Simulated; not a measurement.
**C₄H₉GeN: one molecule under many settings**

How do the results and run time of C₄H₉GeN respond when the settings are drawn wide?

Computed with an electronic-structure code, Gaussian basis. Level: the settings change from run to run.

3 further runs of the same task are left out: 3 that didn't finish.

## 1. The relaxed structure

An earlier PBE0-D4 in a triple-zeta def2 set relaxation fixed the geometry.

15 atoms, charge 0, spin multiplicity 1.

Atoms are counted from 1 here; the program's logs count them from 0.

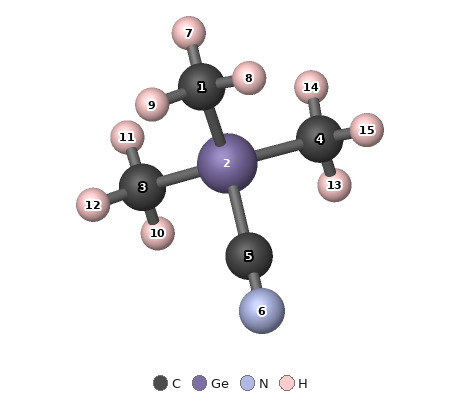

The structure; carbon dark grey, germanium purple, nitrogen light blue, hydrogen pink; atoms are numbered from 1 in the order of the file.

## 2. B97/x2c-TZVPPall

Set apart from the defaults: atoms shaken by 0.03 Å, finite nuclei, the search for lower states set to full.

in.yaml reads:

```yaml
crystal:
  periodic: [false, false, false]
  atoms:
    - {symbol: C, position_ang: [-0.965331, -0.400833, 1.606562]}
    - {symbol: Ge, position_ang: [-0.001106, 0.185974, 0.012976]}
    - {symbol: C, position_ang: [1.868852, -0.202769, 0.065873]}
    - {symbol: C, position_ang: [-0.866157, -0.494908, -1.640177]}
    - {symbol: C, position_ang: [-0.177548, 2.109445, -0.062955]}
    - {symbol: N, position_ang: [-0.290538, 3.301977, -0.119829]}
    - {symbol: H, position_ang: [-0.879294, -1.494577, 1.655005]}
    - {symbol: H, position_ang: [-1.989080, -0.162337, 1.523262]}
    - {symbol: H, position_ang: [-0.517876, 0.035900, 2.497847]}
    - {symbol: H, position_ang: [2.355163, 0.187731, -0.808385]}
    - {symbol: H, position_ang: [2.039935, -1.257239, 0.148536]}
    - {symbol: H, position_ang: [2.361626, 0.200320, 0.963281]}
    - {symbol: H, position_ang: [-0.350155, -0.076032, -2.481188]}
    - {symbol: H, position_ang: [-0.707883, -1.616086, -1.682047]}
    - {symbol: H, position_ang: [-1.859357, -0.231993, -1.713883]}
basis:
  gaussian: {orbitals: x2c-TZVPPall, nuclear_model: gaussian}
hamiltonian: {xc: {name: B97}}
scf: {lower_state_search: full}
output: {forces: true}
```

Launch:

```sh
$ dft run in.yaml --threads 2 --pin off --events-out ev --progress --plain --max-ram 32768MiB --backend cpu
```

What it wrote:

```text
Functional definition: B97
  name "B97"
  cite "Becke, J. Chem. Phys. 107, 8554 (1997) doi:10.1063/1.475007"
  parameter cx = 0.1943
  parameter cx0 = 0.8094
  parameter cx1 = 0.5073
  parameter cx2 = 0.7481
  parameter css0 = 0.1737
  parameter css1 = 2.3487
  parameter css2 = -2.4868
  parameter cos0 = 0.9454
  parameter cos1 = 0.7471
  parameter cos2 = -4.5961
  exchange = spin_sum(e_x_unif_s*poly(b97_u_x, cx0, cx1, cx2)) + cx*exact_x
  correlation = spin_sum(e_c_pw_same_spin*poly(b97_u_same, css0, css1, css2))
      + integral(e_c_pw_opposite_spin*poly(b97_u_opposite, cos0, cos1, cos2))
1823 factors; their error is unknown
mean field evaluation 1: about -62878.1750 eV, gradient 9.3e1 eV
mean field evaluation 2: about -62864.9872 eV, gradient 1.2e2 eV
mean field evaluation 4: about -62895.9025 eV, gradient 8.1e0 eV
mean field evaluation 8: about -62896.0089 eV, gradient 4.2e-1 eV
mean field evaluation 16: about -62896.1108 eV, gradient 6.0e-3 eV
mean field -62896.11078176 eV, -2311.3894387147 hartree, gradient 1.3e-5 eV, S^2 0.000000; 0 other end points of the search recorded, 0 dependent functions left out
the calculation of the forces begins
reference -62896.11081231 eV, -2311.3894398373 hartree; 36, 36 occupied and 293, 293 virtual orbitals, 1823 factors
Total energy: -62896.11081231 eV, -2311.3894398373 hartree
Relativity: scalar
Atom 0 at    -0.965331    -0.400833     1.606562 Å, force     1.306281    -0.679261    -0.067703 eV/Å
Atom 1 at    -0.001106     0.185974     0.012976 Å, force    -1.025761    -0.333830    -0.310375 eV/Å
Atom 2 at     1.868852    -0.202769     0.065873 Å, force     0.673775     0.263948     0.913550 eV/Å
Atom 3 at    -0.866157    -0.494908    -1.640177 Å, force     2.639912    -1.700861     0.720333 eV/Å
Atom 4 at    -0.177548     2.109445    -0.062955 Å, force    -0.423083     4.829343    -0.229040 eV/Å
Atom 5 at    -0.290538     3.301977    -0.119829 Å, force     0.411194    -4.395827     0.213536 eV/Å
Atom 6 at    -0.879294    -1.494577     1.655005 Å, force     0.032754     0.154229     0.101498 eV/Å
Atom 7 at    -1.989080    -0.162337     1.523262 Å, force    -1.239760     0.441146     0.022916 eV/Å
Atom 8 at    -0.517876     0.035900     2.497847 Å, force    -0.117315     0.016639     0.087211 eV/Å
Atom 9 at     2.355163     0.187731    -0.808385 Å, force     0.340042     0.139893    -0.444821 eV/Å
Atom 10 at     2.039935    -1.257239     0.148536 Å, force    -0.024238    -0.816959    -0.281794 eV/Å
Atom 11 at     2.361626     0.200320     0.963281 Å, force    -0.245292     0.262760    -0.254823 eV/Å
Atom 12 at    -0.350155    -0.076032    -2.481188 Å, force     0.383030     0.267502    -0.571881 eV/Å
Atom 13 at    -0.707883    -1.616086    -1.682047 Å, force    -0.396991     1.150223     0.073086 eV/Å
Atom 14 at    -1.859357    -0.231993    -1.713883 Å, force    -2.314550     0.401056     0.028307 eV/Å
Dipole moment:     0.127944    -0.969689     0.048498 e Å
```

Wall time 28 s (2 threads, shared host); peak memory 1.4 GiB.

Largest force 4.853 eV/Å, dipole 4.70 D.

## 3. r2SCAN50/def2-mTZVP

in.yaml reads:

```yaml
crystal:
  periodic: [false, false, false]
  atoms:
    - {symbol: C, position_ang: [-0.966030, -0.424596, 1.592760]}
    - {symbol: Ge, position_ang: [-0.015875, 0.156046, -0.002889]}
    - {symbol: C, position_ang: [1.892726, -0.211362, 0.088049]}
    - {symbol: C, position_ang: [-0.828353, -0.509617, -1.640802]}
    - {symbol: C, position_ang: [-0.191241, 2.094123, -0.061222]}
    - {symbol: N, position_ang: [-0.295066, 3.241259, -0.095624]}
    - {symbol: H, position_ang: [-0.905359, -1.510469, 1.685799]}
    - {symbol: H, position_ang: [-2.016128, -0.136166, 1.535900]}
    - {symbol: H, position_ang: [-0.527044, 0.028118, 2.482406]}
    - {symbol: H, position_ang: [2.399956, 0.193543, -0.788247]}
    - {symbol: H, position_ang: [2.061426, -1.289195, 0.123810]}
    - {symbol: H, position_ang: [2.324620, 0.240445, 0.981618]}
    - {symbol: H, position_ang: [-0.314921, -0.102550, -2.512471]}
    - {symbol: H, position_ang: [-0.761649, -1.598679, -1.671641]}
    - {symbol: H, position_ang: [-1.879063, -0.221701, -1.688144]}
basis:
  gaussian: {orbitals: def2-mTZVP}
hamiltonian: {xc: {name: r2SCAN50}}
output: {forces: true}
```

The command is unchanged.

What it wrote:

```text
Functional definition: r2SCAN50
  name "r2SCAN50"
  cite "Bursch, Neugebauer, Ehlert & Grimme, J. Chem. Phys. 156, 134105 (2022) doi:10.1063/5.0086040"
  cite "Furness, Kaplan, Ning, Perdew & Sun, J. Phys. Chem. Lett. 11, 8208 (2020) doi:10.1021/acs.jpclett.0c02405"
  cite "Furness, Kaplan, Ning, Perdew & Sun, J. Phys. Chem. Lett. 11, 9248 (2020) doi:10.1021/acs.jpclett.0c03077"
  parent r2scan
  parameter a = 0.5
  parameter k0 = 0.174
  parameter k1 = 0.065
  parameter a1 = 4.9479
  exchange = (1 - a)*r2scan_x(k0 = k0, k1 = k1, a1 = a1) + a*exact_x
  correlation = r2scan_c
1520 factors; integrals over basis functions are off by at most 1.1e-3 eV
mean field evaluation 1: about -62289.9447 eV, gradient 6.7e1 eV
mean field evaluation 2: about -62291.1354 eV, gradient 6.3e1 eV
mean field evaluation 4: about -62299.1506 eV, gradient 3.0e0 eV
mean field evaluation 8: about -62299.1673 eV, gradient 1.6e-1 eV
mean field evaluation 16: about -62299.1674 eV, gradient 5.6e-5 eV
mean field -62299.16738219 eV, -2289.4521734030 hartree, gradient 5.6e-5 eV, S^2 0.000000; 0 other end points of the search recorded, 0 dependent functions left out
the calculation of the forces begins
reference -62299.16739057 eV, -2289.4521737110 hartree; 36, 36 occupied and 122, 122 virtual orbitals, 1520 factors
Total energy: -62299.16739057 eV, -2289.4521737110 hartree
Atom 0 at    -0.966030    -0.424596     1.592760 Å, force     0.007585     0.014486    -0.014334 eV/Å
Atom 1 at    -0.015875     0.156046    -0.002889 Å, force     0.009331    -0.105064     0.003620 eV/Å
Atom 2 at     1.892726    -0.211362     0.088049 Å, force    -0.017570     0.012447    -0.001104 eV/Å
Atom 3 at    -0.828353    -0.509617    -1.640802 Å, force     0.006343     0.015187     0.013985 eV/Å
Atom 4 at    -0.191241     2.094123    -0.061222 Å, force    -0.116731     1.289366    -0.038641 eV/Å
Atom 5 at    -0.295066     3.241259    -0.095624 Å, force     0.124696    -1.377641     0.041251 eV/Å
Atom 6 at    -0.905359    -1.510469     1.685799 Å, force    -0.041099     0.300601     0.012337 eV/Å
Atom 7 at    -2.016128    -0.136166     1.535900 Å, force     0.284848    -0.099033     0.054306 eV/Å
Atom 8 at    -0.527044     0.028118     2.482406 Å, force    -0.150669    -0.147105    -0.222580 eV/Å
Atom 9 at     2.399956     0.193543    -0.788247 Å, force    -0.103246    -0.128021     0.258516 eV/Å
Atom 10 at     2.061426    -1.289195     0.123810 Å, force    -0.001883     0.303604    -0.008181 eV/Å
Atom 11 at     2.324620     0.240445     0.981618 Å, force    -0.081206    -0.141665    -0.259238 eV/Å
Atom 12 at    -0.314921    -0.102550    -2.512471 Å, force    -0.169164    -0.135825     0.216317 eV/Å
Atom 13 at    -0.761649    -1.598679    -1.671641 Å, force    -0.039486     0.299449    -0.031444 eV/Å
Atom 14 at    -1.879063    -0.221701    -1.688144 Å, force     0.288250    -0.100785    -0.024811 eV/Å
Dipole moment:     0.089991    -0.994259     0.029879 e Å
```

It took 10 s on 2 threads, shared host; peak memory 0.49 GiB.

Largest force 1.384 eV/Å, dipole 4.80 D.

## 4. wB97X/def2-TZVPD

This run has atoms shaken by 0.08 Å, high accuracy.

in.yaml reads:

```yaml
crystal:
  periodic: [false, false, false]
  atoms:
    - {symbol: C, position_ang: [-0.938480, -0.449822, 1.575746]}
    - {symbol: Ge, position_ang: [-0.065909, 0.179475, 0.025163]}
    - {symbol: C, position_ang: [1.966780, -0.170313, 0.233680]}
    - {symbol: C, position_ang: [-0.847800, -0.500967, -1.705571]}
    - {symbol: C, position_ang: [-0.192549, 2.069727, -0.117741]}
    - {symbol: N, position_ang: [-0.335814, 3.277393, -0.042576]}
    - {symbol: H, position_ang: [-0.975178, -1.489408, 1.713629]}
    - {symbol: H, position_ang: [-1.908062, -0.252555, 1.598363]}
    - {symbol: H, position_ang: [-0.617941, 0.086856, 2.530689]}
    - {symbol: H, position_ang: [2.439481, 0.187847, -0.644639]}
    - {symbol: H, position_ang: [2.068087, -1.445167, 0.099096]}
    - {symbol: H, position_ang: [2.327483, 0.093771, 0.971414]}
    - {symbol: H, position_ang: [-0.374010, -0.131813, -2.563492]}
    - {symbol: H, position_ang: [-0.906179, -1.629858, -1.874431]}
    - {symbol: H, position_ang: [-2.022784, -0.174970, -1.761295]}
basis:
  gaussian: {orbitals: def2-TZVPD}
hamiltonian: {xc: {name: wB97X}}
accuracy: high
```

Same command.

What it wrote:

```text
Functional definition: wB97X
  name "wB97X"
  cite "Chai & Head-Gordon, J. Chem. Phys. 128, 084106 (2008) doi:10.1063/1.2834918"
  cite "Becke, J. Chem. Phys. 107, 8554 (1997) doi:10.1063/1.475007"
  parameter omega = 0.3/bohr
  parameter cx = 0.157706
  parameter cx1 = 0.726479
  parameter cx2 = 1.04760
  parameter cx3 = -5.70635
  parameter cx4 = 13.2794
  parameter css1 = -4.33879
  parameter css2 = 18.2308
  parameter css3 = -31.7430
  parameter css4 = 17.2901
  parameter cos1 = 2.37031
  parameter cos2 = -11.3995
  parameter cos3 = 6.58405
  parameter cos4 = -3.78132
  # The coefficients of nought are those of the uniform gas.
  exchange = spin_sum(e_x_unif_sr(omega)*poly(b97_u_x, 1 - cx, cx1, cx2, cx3, cx4)) + cx*exact_x_sr(omega)
      + exact_x_lr(omega)
  correlation = spin_sum(e_c_pw_same_spin*poly(b97_u_same, 1, css1, css2, css3, css4))
      + integral(e_c_pw_opposite_spin*poly(b97_u_opposite, 1, cos1, cos2, cos3, cos4))
5220 factors; integrals over basis functions are off by at most 6.7e-9 eV
772 factors; integrals over basis functions are off by at most 2.1e-9 eV
mean field evaluation 1: about -62292.8341 eV, gradient 6.8e1 eV
mean field evaluation 2: about -62293.2074 eV, gradient 7.0e1 eV
mean field evaluation 4: about -62302.2007 eV, gradient 3.8e0 eV
mean field evaluation 8: about -62302.3427 eV, gradient 3.7e-1 eV
mean field evaluation 16: about -62302.3430 eV, gradient 1.6e-4 eV
mean field -62302.34296930 eV, -2289.5688740768 hartree, gradient 7.0e-8 eV, S^2 0.000000; 0 other end points of the search recorded, 0 dependent functions left out
reference -62302.34296414 eV, -2289.5688738872 hartree; 36, 36 occupied and 284, 284 virtual orbitals, 5220 factors
Total energy: -62302.34296414 eV, -2289.5688738872 hartree
```

It took 2 min on 2 threads, shared host; peak memory 4.4 GiB.

## 5. CCSD(T)/6-31G

in.yaml reads:

```yaml
crystal:
  periodic: [false, false, false]
  atoms:
    - {symbol: C, position_ang: [-0.966030, -0.424596, 1.592760]}
    - {symbol: Ge, position_ang: [-0.015875, 0.156046, -0.002889]}
    - {symbol: C, position_ang: [1.892726, -0.211362, 0.088049]}
    - {symbol: C, position_ang: [-0.828353, -0.509617, -1.640802]}
    - {symbol: C, position_ang: [-0.191241, 2.094123, -0.061222]}
    - {symbol: N, position_ang: [-0.295066, 3.241259, -0.095624]}
    - {symbol: H, position_ang: [-0.905359, -1.510469, 1.685799]}
    - {symbol: H, position_ang: [-2.016128, -0.136166, 1.535900]}
    - {symbol: H, position_ang: [-0.527044, 0.028118, 2.482406]}
    - {symbol: H, position_ang: [2.399956, 0.193543, -0.788247]}
    - {symbol: H, position_ang: [2.061426, -1.289195, 0.123810]}
    - {symbol: H, position_ang: [2.324620, 0.240445, 0.981618]}
    - {symbol: H, position_ang: [-0.314921, -0.102550, -2.512471]}
    - {symbol: H, position_ang: [-0.761649, -1.598679, -1.671641]}
    - {symbol: H, position_ang: [-1.879063, -0.221701, -1.688144]}
basis:
  gaussian: {orbitals: 6-31G}
hamiltonian: {xc: {name: HF}}
correlation: {method: ccsd_t}
```

Same command.

What it wrote:

```text
Functional definition: HF
  name "HF"
  cite "Fock, Z. Phys. 61, 126 (1930) doi:10.1007/BF01340294"
  parent pbe
  exchange = exact_x
  correlation = 0
1178 factors; integrals over basis functions are off by at most 2.1e-4 eV
mean field evaluation 1: about -62204.8955 eV, gradient 3.8e1 eV
mean field evaluation 2: about -62205.0479 eV, gradient 3.8e1 eV
mean field evaluation 4: about -62208.6951 eV, gradient 6.0e0 eV
mean field evaluation 8: about -62208.8007 eV, gradient 3.5e-1 eV
mean field evaluation 16: about -62204.8958 eV, gradient 3.8e1 eV
mean field -62208.80108944 eV, -2286.1312733970 hartree, gradient 1.5e-6 eV, S^2 0.000000; 0 other end points of the search recorded, 0 dependent functions left out
14 core orbitals not correlated: weight in the atoms' cores, before any rotation towards them, 1.000 or more for the frozen orbitals, at most 0.000 for the correlated occupied ones
reference -62208.80108944 eV, -2286.1312733970 hartree; 22, 22 occupied and 56, 56 virtual orbitals, 1178 factors
second order -18.89095004 eV of doubles, -0.00000000 eV of singles
cycle   1  -18.90441507 eV  change   -1.3e-2 eV  update   1.1e-1
cycle   2  -19.60111503 eV  change   -7.0e-1 eV  update   3.7e-2
cycle   3  -19.76168320 eV  change   -1.6e-1 eV  update   1.7e-2
cycle   4  -19.77478144 eV  change   -1.3e-2 eV  update   4.6e-3
cycle   5  -19.78064080 eV  change   -5.9e-3 eV  update   1.7e-3
cycle   6  -19.78052696 eV  change    1.1e-4 eV  update   4.9e-4
cycle   7  -19.78062192 eV  change   -9.5e-5 eV  update   1.4e-4
cycle   8  -19.78072541 eV  change   -1.0e-4 eV  update   4.6e-5
cycle   9  -19.78072087 eV  change    4.5e-6 eV  update   1.3e-5
perturbative correction -0.49368230 eV, -0.0181424897 hartree
Total energy: -62229.07549260 eV, -2286.8763439708 hartree
```

Run time: 12 s. Hardware: 2 threads, shared host; peak memory 0.42 GiB.

T1 0.009.

## 6. MP2/def2-TZVPD

Changes to in.yaml since step 5:

```diff
@@ -19,4 +19,5 @@
 basis:
-  gaussian: {orbitals: 6-31G}
+  gaussian: {orbitals: def2-TZVPD}
 hamiltonian: {xc: {name: HF}}
-correlation: {method: ccsd_t}
+correlation: {method: mp2}
+output: {forces: true}
```

The command is unchanged.

What it wrote:

```text
Functional definition: HF
  name "HF"
  cite "Fock, Z. Phys. 61, 126 (1930) doi:10.1007/BF01340294"
  parent pbe
  exchange = exact_x
  correlation = 0
2180 factors; integrals over basis functions are off by at most 1.2e-3 eV
mean field evaluation 1: about -62216.9951 eV, gradient 4.7e1 eV
mean field evaluation 2: about -62217.1366 eV, gradient 4.7e1 eV
mean field evaluation 4: about -62222.4187 eV, gradient 7.7e0 eV
mean field evaluation 8: about -62222.5821 eV, gradient 4.8e-1 eV
mean field -62222.58269800 eV, -2286.6377381700 hartree, gradient 6.9e-7 eV, S^2 0.000000; 0 other end points of the search recorded, 0 dependent functions left out
14 core orbitals not correlated: weight in the atoms' cores, before any rotation towards them, 1.000 or more for the frozen orbitals, at most 0.000 for the correlated occupied ones
reference -62222.58269800 eV, -2286.6377381700 hartree; 22, 22 occupied and 284, 284 virtual orbitals, 2180 factors
second order -30.24619024 eV of doubles, -0.00000000 eV of singles
the calculation of the forces begins
mean field evaluation 16: about -62222.4234 eV, gradient 9.5e-1 eV
Total energy: -62252.82888824 eV, -2287.7492651598 hartree
Atom 0 at    -0.966030    -0.424596     1.592760 Å, force     0.043430     0.010294    -0.070050 eV/Å
Atom 1 at    -0.015875     0.156046    -0.002889 Å, force    -0.009447     0.104285    -0.002920 eV/Å
Atom 2 at     1.892726    -0.211362     0.088049 Å, force    -0.082966     0.000767    -0.003455 eV/Å
Atom 3 at    -0.828353    -0.509617    -1.640802 Å, force     0.037222     0.014039     0.072829 eV/Å
Atom 4 at    -0.191241     2.094123    -0.061222 Å, force     0.233169    -2.577047     0.077357 eV/Å
Atom 5 at    -0.295066     3.241259    -0.095624 Å, force    -0.220008     2.431116    -0.072992 eV/Å
Atom 6 at    -0.905359    -1.510469     1.685799 Å, force    -0.001642    -0.001128     0.002639 eV/Å
Atom 7 at    -2.016128    -0.136166     1.535900 Å, force    -0.002081     0.002895    -0.006123 eV/Å
Atom 8 at    -0.527044     0.028118     2.482406 Å, force     0.005994     0.003760    -0.001060 eV/Å
Atom 9 at     2.399956     0.193543    -0.788247 Å, force    -0.004166     0.002826    -0.005005 eV/Å
Atom 10 at     2.061426    -1.289195     0.123810 Å, force     0.003157    -0.000733     0.000066 eV/Å
Atom 11 at     2.324620     0.240445     0.981618 Å, force    -0.004572     0.003118     0.004449 eV/Å
Atom 12 at    -0.314921    -0.102550    -2.512471 Å, force     0.005928     0.003791     0.001297 eV/Å
Atom 13 at    -0.761649    -1.598679    -1.671641 Å, force    -0.001415    -0.001287    -0.002718 eV/Å
Atom 14 at    -1.879063    -0.221701    -1.688144 Å, force    -0.002603     0.003304     0.005685 eV/Å
Dipole moment:     0.086087    -0.951181     0.028581 e Å
```

Wall time 68 s (2 threads, shared host); peak memory 1.5 GiB.

Largest force 2.589 eV/Å, dipole 4.59 D.

(Continued in part 2 of 2.)

Hardware used for the timed runs behind this: 2 threads (processor not recorded), plus one NVIDIA H100 GPU for one of the runs. Some GPUs were shared with other jobs. The program was a development build.
